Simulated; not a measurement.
```cif
data_structure
_symmetry_space_group_name_H-M 'P 1'
_symmetry_Int_Tables_number 1
_cell_length_a 3.5667
_cell_length_b 3.5667
_cell_length_c 3.5667
_cell_angle_alpha 90.000
_cell_angle_beta 90.000
_cell_angle_gamma 90.000
_cell_volume 45.37
loop_
_atom_site_label
_atom_site_type_symbol
_atom_site_fract_x
_atom_site_fract_y
_atom_site_fract_z
_atom_site_occupancy
C1 C 0.75000 0.25000 0.25000 1
C2 C 0.25000 0.75000 0.25000 1
C3 C 0.25000 0.25000 0.75000 1
C4 C 0.75000 0.75000 0.75000 1
C5 C 0.50000 0.00000 0.00000 1
C6 C 0.00000 0.50000 0.00000 1
C7 C 0.00000 0.00000 0.50000 1
C8 C 0.50000 0.50000 0.50000 1
```

Space group Fd-3m; computed pressure about −4 GPa in this cell.

All numbers below come from Kohn-Sham DFT of a periodic cell, revPBE with D3(BJ)-ATM, JTH PAW.

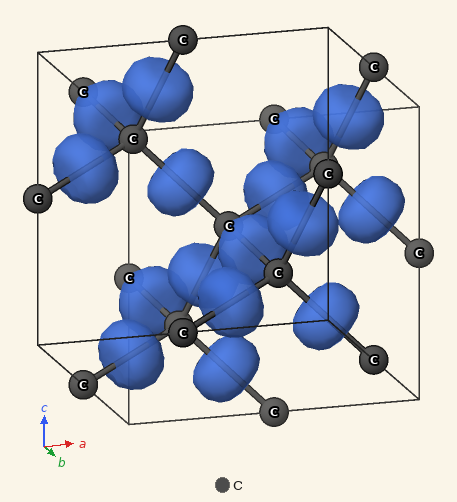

C. Isosurface of the ELF at 0.8 (blue), seen at an oblique angle. Core shells and regions of very low density are left out. Sticks mark near contacts.

Q: What do the ELF domains correspond to?

A: The surface consists of 16 regions between bonded C–C atoms (shared pairs), counted in one cell of 8 atoms. Any copies at cell faces, edges or corners count once. Profiles from the grid: C–C (1.54 Å): the ELF peaks at about 0.95 between the atoms (localised, covalent bonding).

Timing: the run behind this (2 atoms in its input) needed 7.9 s (wall time) on 2 threads of Arm Neoverse V2. The host was shared, and the program was a development build.
